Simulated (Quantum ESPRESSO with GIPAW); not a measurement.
# 17O NMR parameters across crystals

All values are calculated: GIPAW with PBEsol, plane-wave PAW files from pslibrary 1.0.0 recipes, without spin-orbit coupling and without the macroscopic shape term, which differs by a few ppm between crystals (Quantum ESPRESSO with GIPAW, a patched development version). 

Some cells are computed entries of the Materials Project and may be hypothetical forms.

One O site from each crystal (a cation's neighbours lie within 1.2 to 1.3 times its shortest bond, with room for larger anions, an anion's are the cations that count it, and covalent partners count by their radii):

```
   crystal  space group              surroundings  neighbours  mean bond (Å)  σ_iso (ppm)  span (ppm)
MgH12Br2O6         C2/m       water; 3 neighbours           3          1.352        249.3        76.2
     Al2O3         Pnnm  tricluster; 3 neighbours           3          1.817        210.2        54.2
 BaH4Br2O2         C2/c       water; 4 neighbours           4          1.933        192.3        29.3
     Al2O3        P-6m2              bound to Al3           3          1.795        184.8        10.3
      B2O3       Cmc2_1      bridging B-O-B, 138°           2          1.381        183.4        33.9
       CO2         Pbcn                bound to C           1          1.170        173.8       307.8
    Na3BrO        Pm-3m              bound to Na6           6          2.267        165.7         0.0
     Al2O3         R-3c              bound to Al4           4          1.913        161.6         6.2
     Al2O3        P-31c              bound to Al4           4          1.915        159.7        14.4
     Al2O3         Pbcn              bound to Al4           4          1.917        130.6        30.1
     Al2O3          R3m              bound to Al4           4          1.969        121.8        14.0
    Na2CO3         C2/m             bound to CNa5           6          2.331         77.9       218.0
   YH3C3O6          R3m              bound to CY2           3          2.106        -59.6       418.7
    KHC3O2       P2_1/c              bound to CK3           4          2.347       -114.6       827.3
```

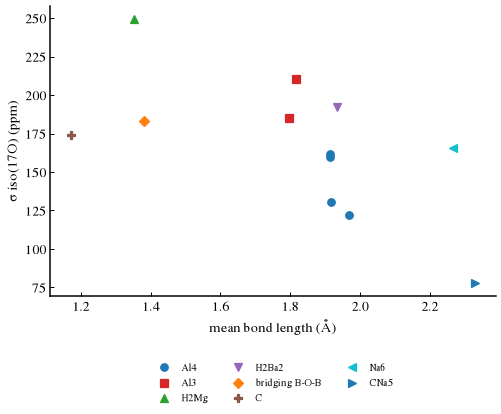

σ_iso against mean bond length, by kind of first shell.

Ranges by kind of site: Al3: 184.8 to 210.2 ppm (2 sites); Al4: 121.8 to 161.6 ppm (4 sites).

Q: What do these two sites give?

```
crystal  space group              surroundings  neighbours  mean bond (Å)
  Al2O3       Cmc2_1  tricluster; 3 neighbours           3          1.795
  Al2O3          R-3              bound to Al4           4          1.916
```

Calculated:

```
crystal  space group              surroundings  neighbours  mean bond (Å)  σ_iso (ppm)  span (ppm)
  Al2O3       Cmc2_1  tricluster; 3 neighbours           3          1.795        213.1        34.6
  Al2O3          R-3              bound to Al4           4          1.916        157.8        15.6
```

Al2O3 (Cmc2_1) lies 2.9 ppm outside the range of the 2 listed sites of the same kind. Al2O3 (R-3) lies inside the range of the 4 listed sites of the same kind.

Wall times in the study that this comes from, which may hold more runs than are used here (PBEsol), on shared hosts:

| program | run | formula | atoms | k-mesh | cutoff | hardware | runs | wall time |
| --- | --- | --- | --- | --- | --- | --- | --- | --- |
| Quantum ESPRESSO's pw.x | SCF | various | 5 to 28 | 3×2×3 to 7×7×7 | 55 Ry to 65 Ry | 4 MPI ranks of Arm Neoverse V1 | 7 | 53 s to 5.2 min each |
| Quantum ESPRESSO's gipaw.x | NMR shieldings | various | 5 to 28 | 3×2×3 to 7×7×7 | 55 Ry to 75 Ry | 4 MPI ranks of Arm Neoverse V1 | 9 | 3 to 72 min each |
| Quantum ESPRESSO | SCF | MgH12Br2O6 | 21 | 3×3×3 | 65 Ry | 4 MPI ranks of Arm Neoverse V1 | 1 | 3.1 min |
| Quantum ESPRESSO's pw.x | SCF | Na3BrO; Al2O3 | 5 to 20 | 2×3×3 to 6×6×6 | 55 Ry to 75 Ry | 4 MPI ranks of Arm Neoverse V2 | 4 | 30 to 92 s each |
| Quantum ESPRESSO's gipaw.x | NMR shieldings | Na3BrO; Al2O3 | 5 to 20 | 2×3×3 to 6×6×6 | 55 Ry to 75 Ry | 4 MPI ranks of Arm Neoverse V2 | 5 | 64 s to 8.5 min each |
| Quantum ESPRESSO's pw.x | SCF | B2O3 | 10 | 5×5×5 | 55 Ry | 8 MPI ranks of Intel Xeon Platinum 8581C at 2.30GHz (Emerald Rapids) | 1 | 21 s |
| Quantum ESPRESSO's gipaw.x | NMR shieldings | B2O3 | 10 | 5×5×5 | 55 Ry | 8 MPI ranks of Intel Xeon Platinum 8581C at 2.30GHz (Emerald Rapids) | 1 | 2.3 min |
| Quantum ESPRESSO's pw.x | SCF | Al2O3 | 20 | 4×4×2 | 55 Ry | 8 MPI ranks of Arm Neoverse N1 | 1 | 6.5 min |
| Quantum ESPRESSO's gipaw.x | NMR shieldings | Al2O3 | 20 | 4×4×2 | 55 Ry | 8 MPI ranks of Arm Neoverse N1 | 1 | 18 min |
| Quantum ESPRESSO | SCF | Al2O3 | 10 | 4×4×4 | 55 Ry | 4 MPI ranks of Arm Neoverse V2 | 1 | 70 s |

Each time is that of one step. Some steps read the files of earlier runs, which need not all be listed here.

[Logs are printed without paths, hosts, clocks, repeated set-up lines and the standing remarks that a program may print on its own settings, such as how far it seeks lower states.]

[Hosts, paths, dates, database ids (printed as entryN), source tags and the programs' standing remarks are cut or masked in the printed files.]

[This study's Quantum ESPRESSO runs used a patched development version (8.0dev).]
